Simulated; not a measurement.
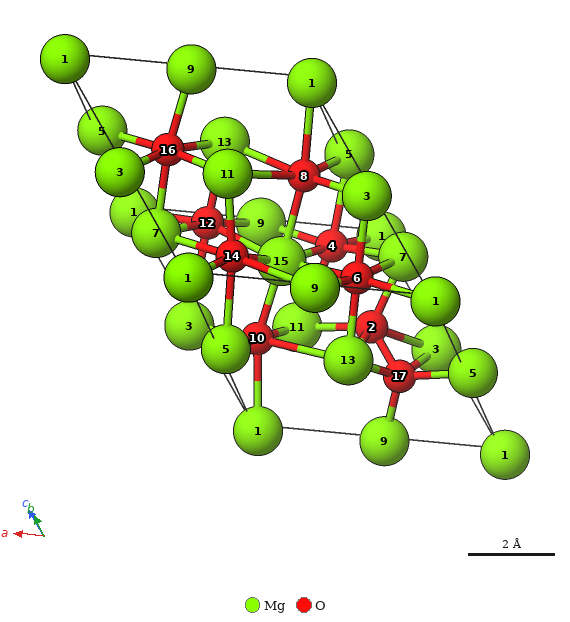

*The starting structure (ball-and-stick view of the cell of the calculation, seen at an oblique angle; atoms are numbered from 1 in the order of the input). An atom can appear more than once, as a periodic image.*

Mg₈O₉: molecular dynamics (part 1 of 5)

Mg₈O₉ (defect cell, 17 atoms in the cell), computed with DFT PBEsol, scalar-relativistic, plane waves, PAW, PAW set soft_1, spin-polarised.

The structure derives from an entry of the Crystallography Open Database. It belongs to a series of runs on one base structure; here: dynamics from the last frame of the run before. Figures and captions count atoms from 1; the log counts them from 0 in places.

Input file:
```yaml
accuracy: low
crystal:
  lattice:
    - [0.0, 4.2318, 4.2318]
    - [4.2318, 0.0, 4.2318]
    - [4.2318, 4.2318, 0.0]
  atoms:
    - { symbol: Mg, position: [-0.00463397, 0.02104846, -0.04357938] }
    - { symbol: O, position: [0.2771179, 0.29255724, 0.32064769] }
    - { symbol: Mg, position: [0.03327669, 0.00853218, 0.4436392] }
    - { symbol: O, position: [0.24922923, 0.25666284, 0.71961117] }
    - { symbol: Mg, position: [-0.03121294, 0.47912574, 0.01227155] }
    - { symbol: O, position: [0.2551922, 0.75938143, 0.21964884] }
    - { symbol: Mg, position: [-0.01284446, 0.49976443, 0.52759077] }
    - { symbol: O, position: [0.23306907, 0.7312786, 0.70960623] }
    - { symbol: Mg, position: [0.4786987, 0.01762492, -0.03169045] }
    - { symbol: O, position: [0.78967893, 0.23291187, 0.25341308] }
    - { symbol: Mg, position: [0.57316436, -0.01548206, 0.50348439] }
    - { symbol: O, position: [0.72720346, 0.2814555, 0.75540469] }
    - { symbol: Mg, position: [0.47525411, 0.53441255, -0.02366577] }
    - { symbol: O, position: [0.73528075, 0.74184074, 0.27968054] }
    - { symbol: Mg, position: [0.51799268, 0.47936604, 0.46401579] }
    - { symbol: O, position: [0.75400053, 0.75563347, 0.75501512] }
    - { symbol: O, position: [0.2768863, 0.29424001, 1.09316596], spin: 1.0 }
magnetization:
  spin_polarized: true
basis:
  ecutwfc: 420.0
kpoints:
  mp_grid: { grid: [2, 2, 2] }
hamiltonian:
  xc: pbesol
  pseudopotentials: { kind: paw, paw: { folder: soft_1 } }
scf:
  occupations: { method: fermi_dirac, width: 0.05 }
  lower_state_search: "off"
md:
  timestep: 1.5
  n_steps: 300
  ensemble: nve
  temperature: 1680.0
  initial_velocities: maxwell_boltzmann
  seed: 266049
```

Run as:
```bash
dft run input.yaml --threads 2 --pin off --max-ram 5120MiB --backend cpu --events-out ev --progress --plain --runs-dir out
```

Log:
```
Warning: md: disabling space-group detection — thermal motion breaks the input geometry's symmetry, so no spatial operation reduces the k-mesh or symmetrises the density; time reversal is kept, so that k and −k are solved as one point where they differ and the mesh holds both, and exact exchange and, on two spinor components, a DFT+U term hold to it where the run has them: on two components no moment then forms, and a state that bears one, which a typed moment (crystal.atoms[].spin; refused beside efield: under a hybrid functional) reaches, can lie lower, under hf by electronvolts; crystal.symmetry.detect: false (a key that needs symmetry detection or time reversal refuses this as the deck is read) with time_reversal: false beside it drops time reversal too
Warning: [file] the record states the generating functional pbe (its physics header spells it `PBE`), which answers neither for hamiltonian.xc's functional nor for the pbesol family's — results may be inconsistent (PPs are generated against a specific XC)
Warning: [file] the record states the generating functional pbe (its physics header spells it `PBE`), which answers neither for hamiltonian.xc's functional nor for the pbesol family's — results may be inconsistent (PPs are generated against a specific XC)
Engine: dft, aarch64-unknown-linux-gnu
Pseudopotentials: kind: paw
Pseudopotential: Mg, paw, valence charge 10, recommended cutoff 420 eV (normal), [file]
Pseudopotential: O, paw, valence charge 6, recommended cutoff 420 eV (normal), [file]
Functional definition: PBEsol
  exchange = pbesol_x
  correlation = pbesol_c
Crystal: 17 atoms, lattice volume = 151.567 Å³
Basis set: ecut = 420 eV, 2975 PW (Γ), exchange–correlation on 90×90×90 points (8 copies of the dense FFT grid, shifted against one another)
Bands: 85, of which v1, the nominal top of the filled ones, is band 67 counted from 1 (66 counted from 0)
Symmetry: 1 space group operations
k-points: 8
Non-local potential: Mg, projectors of the file, l = 0: 3, l = 1: 2, l = 2: 1
Non-local potential: O, projectors of the file, l = 0: 2, l = 1: 2, l = 2: 1
PAW form: soft (Blöchl's): semilocal exchange-correlation on the pseudo side does not see the compensation charge
PAW frozen core: Mg, regenerated for the run's functional, and the local potential with it (the file was generated under x = pbe(κ = 0.804, μ = 0.2195149727645171), c = pbe(β = 0.06672455060314922))
PAW frozen core: O, regenerated for the run's functional, and the local potential with it (the file was generated under x = pbe(κ = 0.804, μ = 0.2195149727645171), c = pbe(β = 0.06672455060314922))
PAW one-centre angular grid: Mg, 110 points (default); XC on 64 Gauss nodes
PAW one-centre angular grid: O, 110 points (default); XC on 64 Gauss nodes
Initial density: superposition of atomic densities (chi_scale 0.1, normalization cell, long waves kept (reshape's long-wave potential 0.10 eV rms))
Starting moments: Σ|m| = 1 μB on 1 of 17 sites
Initial wavefunctions: pseudopotential atomic-orbital guess
Functional: x = pbesol(κ = 0.804, μ = 0.12345679012345678), c = pbesol(β = 0.046)
SCF iter   1: F=—  HF=-20360.879384 eV  |F-HF|=—  |Δ(HF+E_count)|=         —  Δρ=5.54e-2 (↑5.54e-2 ↓4.93e-2)  dr2=1.05e1  dr2_m=6.65e-1  M=0.000 μB ∫|m|=0.222 μB  β_m=0.30  ethr=3.10e-3  ⟨swp⟩=6.0  Hψ=5770  notcnv=0  defer=15
preconditioner: auto → Resta (q_TF=auto, 2.673 Å⁻¹)  ε∞=3.5  [insulator: Δε(μ)=0.985 eV  Ē_g=15.830 eV  σ=0.050 eV  W_gap=1.00  n_scr=58 (ndim 8)  ℏωp=25.2 eV  f_vac=0.000  D(μ)=0.00/eV (n_scr^D=0)  ε∞_Penn≈3.5]
spin=Collinear: Resta preconditioning applied to the charge; magnetization (m = ρ↑ − ρ↓) channel mixes plain (no charge-response kernel on spin).
SCF iter   2: F=—  HF=-20359.281387 eV  |F-HF|=—  |Δ(HF+E_count)|=    1.60e0  Δρ=3.72e-2 (↑3.72e-2 ↓3.47e-2)  dr2=4.47e0  dr2_m=3.71e-1  M=0.000 μB ∫|m|=0.167 μB  β_m=0.30  ethr=3.10e-3  ⟨swp⟩=2.6  Hψ=2077  notcnv=0  defer=199
SCF iter   3: F=—  HF=-20358.508040 eV  |F-HF|=—  |Δ(HF+E_count)|=   7.73e-1  Δρ=1.83e-2 (↑1.53e-2 ↓1.83e-2)  dr2=5.27e-1  dr2_m=2.03e-1  M=0.000 μB ∫|m|=0.126 μB  β_m=0.30  ethr=3.10e-3  ⟨swp⟩=3.5  Hψ=2561  notcnv=0  defer=186
SCF iter   4: F=—  HF=-20358.521045 eV  |F-HF|=—  |Δ(HF+E_count)|=   1.30e-2  Δρ=1.08e-2 (↑8.87e-3 ↓1.08e-2)  dr2=5.96e-2  dr2_m=1.12e-1  M=0.000 μB ∫|m|=0.097 μB  β_m=0.30  ethr=3.93e-4  ⟨swp⟩=2.1  Hψ=2231  notcnv=0  defer=186
SCF iter   5: F=—  HF=-20358.528852 eV  |F-HF|=—  |Δ(HF+E_count)|=   7.81e-3  Δρ=7.17e-3 (↑7.17e-3 ↓6.76e-3)  dr2=1.34e-2  dr2_m=6.26e-2  M=0.000 μB ∫|m|=0.076 μB  β_m=0.30  ethr=4.45e-5  ⟨swp⟩=2.0  Hψ=2348  notcnv=0  defer=186
SCF iter   6: F=—  HF=-20358.540170 eV  |F-HF|=—  |Δ(HF+E_count)|=   1.13e-2  Δρ=5.40e-3 (↑5.40e-3 ↓4.78e-3)  dr2=2.16e-3  dr2_m=3.52e-2  M=0.000 μB ∫|m|=0.060 μB  β_m=0.30  ethr=9.99e-6  ⟨swp⟩=2.0  Hψ=1788  notcnv=0  defer=186
SCF iter   7: F=—  HF=-20358.546776 eV  |F-HF|=—  |Δ(HF+E_count)|=   6.61e-3  Δρ=3.87e-3 (↑3.73e-3 ↓3.87e-3)  dr2=2.59e-4  dr2_m=1.99e-2  M=0.000 μB ∫|m|=0.047 μB  β_m=0.30  ethr=1.61e-6  ⟨swp⟩=2.0  Hψ=1750  notcnv=0  defer=186
Mixer restart at iter 7: flushing history
spin-set hold released at iteration 7 (site moments contracting): the magnetisation degrees of freedom join the quasi-Newton model from the next iteration; the mixer history was flushed
SCF iter   8: F=—  HF=-20358.550247 eV  |F-HF|=—  |Δ(HF+E_count)|=   3.47e-3  Δρ=2.90e-3 (↑2.83e-3 ↓2.90e-3)  dr2=1.33e-4  dr2_m=1.14e-2  M=0.000 μB ∫|m|=0.037 μB  β_m=0.65  ethr=1.93e-7  ⟨swp⟩=2.2  Hψ=1737  notcnv=0  defer=186
SCF iter   9: F=—  HF=-20358.554874 eV  |F-HF|=—  |Δ(HF+E_count)|=   4.63e-3  Δρ=1.99e-4 (↑1.89e-4 ↓1.99e-4)  dr2=7.15e-6  dr2_m=4.98e-5  M=0.000 μB ∫|m|=0.004 μB  β_m=0.82  ethr=9.95e-8  ⟨swp⟩=3.0  Hψ=2850  notcnv=0  defer=186
SCF iter  10: F=—  HF=-20358.555048 eV  |F-HF|=—  |Δ(HF+E_count)|=   1.74e-4  Δρ=6.63e-5 (↑6.63e-5 ↓6.11e-5)  dr2=6.58e-6  dr2_m=3.56e-6  M=0.000 μB ∫|m|=0.001 μB  β_m=0.87  ethr=5.33e-9  ⟨swp⟩=2.1  Hψ=2587  notcnv=0  defer=186
SCF iter  11: F=—  HF=-20358.555049 eV  |F-HF|=—  |Δ(HF+E_count)|=   1.49e-6  Δρ=3.15e-5 (↑3.01e-5 ↓3.15e-5)  dr2=3.41e-6  dr2_m=1.74e-7  M=0.000 μB ∫|m|=0.000 μB  β_m=0.73  ethr=4.91e-9  ⟨swp⟩=2.1  Hψ=1744  notcnv=0  defer=186
iter 12 did not close the SCF: its close was put off for a magnetic moment that had not settled (scf_convergence_deferred on its scf_iter line)
SCF iter  12: F=-20358.555048 eV  HF=-20358.555048 eV  |F-HF|=3.24e-8  |Δ(HF+E_count)|=   7.81e-7  Δρ=6.00e-6 (↑6.00e-6 ↓3.25e-6)  dr2=5.30e-8  dr2_m=1.43e-8  M=0.000 μB ∫|m|=0.000 μB  β_m=0.73  ethr=7.46e-11  ⟨swp⟩=3.0  Hψ=4747  notcnv=0
iter 13 did not close the SCF: its close was put off for a magnetic moment that had not settled (scf_convergence_deferred on its scf_iter line)
SCF iter  13: F=-20358.555048 eV  HF=-20358.555048 eV  |F-HF|=5.16e-9  |Δ(HF+E_count)|=   6.52e-9  Δρ=1.89e-6 (↑1.54e-6 ↓1.89e-6)  dr2=8.74e-9  dr2_m=2.31e-9  M=0.000 μB ∫|m|=0.000 μB  β_m=0.76  ethr=3.96e-11  ⟨swp⟩=2.0  Hψ=4205  notcnv=0
iter 14 did not close the SCF: its close was put off for a magnetic moment that had not settled (scf_convergence_deferred on its scf_iter line)
SCF iter  14: F=-20358.555048 eV  HF=-20358.555048 eV  |F-HF|=9.68e-10  |Δ(HF+E_count)|=  1.35e-10  Δρ=6.43e-7 (↑6.43e-7 ↓6.30e-7)  dr2=1.51e-9  dr2_m=2.09e-10  M=0.000 μB ∫|m|=0.000 μB  β_m=0.75  ethr=6.53e-12  ⟨swp⟩=1.9  Hψ=3397  notcnv=0
SCF iter  15: F=-20358.555048 eV  HF=-20358.555048 eV  |F-HF|=9.09e-11  |Δ(HF+E_count)|=  2.04e-10  Δρ=1.85e-7 (↑1.85e-7 ↓1.62e-7)  dr2=1.48e-10  dr2_m=4.76e-12  M=0.000 μB ∫|m|=0.000 μB  ethr=1.13e-12  ⟨swp⟩=1.8  Hψ=3183  notcnv=0
WARN: the starting moments were not kept: the SCF closed with an absolute magnetisation of 1.3e-6 μB, where they sum to 1 μB in size (1 site). That is at most 0.1 of that sum. Measured as dr2_m measures the in/out step, that magnetisation stands 5.5e-13 eV from none, at or under the dr2_threshold of 1.0e-7 eV: it is no larger than a step whose dr2_m would equal this threshold. The system may hold no moment; this SCF shows only that its start led to no more than that. To try another start: raise the starting moments (crystal.atoms[].spin, magnetization.per_species, magnetization.initial_magnetization, or on a non-collinear deck that types none of these the spinor_matrix: blocks that start its atoms; where the total moment is fixed, keep their sum and leave initial_magnetization as it is; typed ones take the place of any that the run laid by itself, positive ones on a crystal's lanthanoids without a Hubbard term where scf.initial_density.shell_occupations: [] is typed) or, if the notice of its spin-set hold's release reads "site moments contracting" or "site moments show no strong build", lengthen the hold (scf.mixing.spin_hold: { on: { confirm: 4 } }). Each may lead to a state that holds a moment. A second SCF, from the converged charge density, with the starting moments and any scf.initial_density.shell_occupations laid on it anew, would have followed, and was not run: the deck does not ask for one (magnetization.retry_lost_moments is false, the default). To let it run, set magnetization.retry_lost_moments: true and run the deck again, where that key's refused combinations let it; where memory then withholds it, that run's warning says so.
SCF 1 converged in 15 iterations: F = -20358.555048 eV  dr2 = 1.48e-10
  greatest PAW one-centre occupation: 1.000 electrons in one spin orbital (limit 2), on the Mg atom at site 4 (counted from 0), in its partial waves of l = 1
md step     0: t =     0.00 fs  T =  1680.0 K  F+E_penalty+E_count = -20358.55504838 eV  E_kin = 3.474509 eV  conserved = -20355.08053961 eV  (15 SCF iters)
Initial density: handed on by an earlier stage of this run
Starting moments: Σ|m| = 1 μB on 1 of 17 sites; this step starts from the density that it was given
Initial wavefunctions: those handed on with the density
iter 1 solved again at ethr=2.10e-5 eV; its pass at ethr=3.10e-3 eV (dr2=2.82e-2 eV) is discarded
SCF iter   1: F=—  HF=-20358.488678 eV  |F-HF|=—  |Δ(HF+E_count)|=         —  Δρ=2.92e-3 (↑2.92e-3 ↓2.84e-3)  dr2=2.79e-2  dr2_m=1.52e-3  M=0.000 μB ∫|m|=0.006 μB  β_m=0.30  ethr=2.10e-5  ⟨swp⟩=2.3  Hψ=5384  notcnv=0
preconditioner: auto → Resta (q_TF=auto, 2.673 Å⁻¹)  ε∞=3.5  [insulator: Δε(μ)=3.146 eV  Ē_g=16.010 eV  σ=0.050 eV  W_gap=1.00  n_scr=58 (ndim 8)  ℏωp=25.2 eV  f_vac=0.000  D(μ)=0.00/eV (n_scr^D=0)  ε∞_Penn≈3.5]
spin=Collinear: Resta preconditioning applied to the charge; magnetization (m = ρ↑ − ρ↓) channel mixes plain (no charge-response kernel on spin).
[...]
the starting moments were not kept: the SCF closed with an absolute magnetisation of 8.5e-7 μB, where they sum to 1 μB in size (1 site). That is at most 0.1 of that sum. Measured as dr2_m measures the in/out step, that magnetisation stands 3.7e-13 eV from none, at or under the dr2_threshold of 1.0e-7 eV: it is no larger than a step whose dr2_m would equal this threshold.
md step     1: t =     1.50 fs  T =  1645.1 K  F+E_penalty+E_count = -20358.48269763 eV  E_kin = 3.402421 eV  conserved = -20355.08027615 eV  (8 SCF iters)
[... from here on the SCF iterations and repeated set-up lines of each step are left out, up to the last step ...]
md step     2: t =     3.00 fs  T =  1618.8 K  F+E_penalty+E_count = -20358.42816183 eV  E_kin = 3.347959 eV  conserved = -20355.08020304 eV  (8 SCF iters)
md step     3: t =     4.50 fs  T =  1602.0 K  F+E_penalty+E_count = -20358.39351709 eV  E_kin = 3.313230 eV  conserved = -20355.08028733 eV  (8 SCF iters)
md step     4: t =     6.00 fs  T =  1594.6 K  F+E_penalty+E_count = -20358.37828384 eV  E_kin = 3.297826 eV  conserved = -20355.08045756 eV  (8 SCF iters)
md step     5: t =     7.50 fs  T =  1595.5 K  F+E_penalty+E_count = -20358.38042392 eV  E_kin = 3.299767 eV  conserved = -20355.08065729 eV  (8 SCF iters)
md step     6: t =     9.00 fs  T =  1603.5 K  F+E_penalty+E_count = -20358.39717831 eV  E_kin = 3.316322 eV  conserved = -20355.08085625 eV  (8 SCF iters)
md step     7: t =    10.50 fs  T =  1617.2 K  F+E_penalty+E_count = -20358.42556975 eV  E_kin = 3.344540 eV  conserved = -20355.08102930 eV  (8 SCF iters)
md step     8: t =    12.00 fs  T =  1635.1 K  F+E_penalty+E_count = -20358.46285215 eV  E_kin = 3.381708 eV  conserved = -20355.08114382 eV  (8 SCF iters)
md step     9: t =    13.50 fs  T =  1656.5 K  F+E_penalty+E_count = -20358.50707680 eV  E_kin = 3.425902 eV  conserved = -20355.08117489 eV  (8 SCF iters)
md step    10: t =    15.00 fs  T =  1680.9 K  F+E_penalty+E_count = -20358.55754131 eV  E_kin = 3.476411 eV  conserved = -20355.08113048 eV  (7 SCF iters)
md step    11: t =    16.50 fs  T =  1708.6 K  F+E_penalty+E_count = -20358.61469247 eV  E_kin = 3.533621 eV  conserved = -20355.08107145 eV  (8 SCF iters)
md step    12: t =    18.00 fs  T =  1739.8 K  F+E_penalty+E_count = -20358.67930649 eV  E_kin = 3.598224 eV  conserved = -20355.08108227 eV  (8 SCF iters)
md step    13: t =    19.50 fs  T =  1774.5 K  F+E_penalty+E_count = -20358.75126731 eV  E_kin = 3.670052 eV  conserved = -20355.08121574 eV  (8 SCF iters)
md step    14: t =    21.00 fs  T =  1811.9 K  F+E_penalty+E_count = -20358.82868613 eV  E_kin = 3.747230 eV  conserved = -20355.08145628 eV  (8 SCF iters)
md step    15: t =    22.50 fs  T =  1850.1 K  F+E_penalty+E_count = -20358.90802274 eV  E_kin = 3.826308 eV  conserved = -20355.08171447 eV  (8 SCF iters)
md step    16: t =    24.00 fs  T =  1887.4 K  F+E_penalty+E_count = -20358.98525231 eV  E_kin = 3.903370 eV  conserved = -20355.08188216 eV  (8 SCF iters)
md step    17: t =    25.50 fs  T =  1922.2 K  F+E_penalty+E_count = -20359.05730710 eV  E_kin = 3.975394 eV  conserved = -20355.08191292 eV  (8 SCF iters)
md step    18: t =    27.00 fs  T =  1953.8 K  F+E_penalty+E_count = -20359.12268694 eV  E_kin = 4.040820 eV  conserved = -20355.08186658 eV  (8 SCF iters)
md step    19: t =    28.50 fs  T =  1981.8 K  F+E_penalty+E_count = -20359.18063799 eV  E_kin = 4.098755 eV  conserved = -20355.08188287 eV  (8 SCF iters)
md step    20: t =    30.00 fs  T =  2005.2 K  F+E_penalty+E_count = -20359.22927349 eV  E_kin = 4.147169 eV  conserved = -20355.08210460 eV  (8 SCF iters)
md step    21: t =    31.50 fs  T =  2021.7 K  F+E_penalty+E_count = -20359.26370670 eV  E_kin = 4.181108 eV  conserved = -20355.08259918 eV  (8 SCF iters)
md step    22: t =    33.00 fs  T =  2026.9 K  F+E_penalty+E_count = -20359.27529426 eV  E_kin = 4.191980 eV  conserved = -20355.08331416 eV  (8 SCF iters)
```

Cost: the PBEsol dynamics run behind this (17 atoms in its input) took 29 min (wall time) on 2 threads of Arm Neoverse V1, with a peak memory of 0.58 GiB. The host was shared, so the time is rough. The program was a development build.
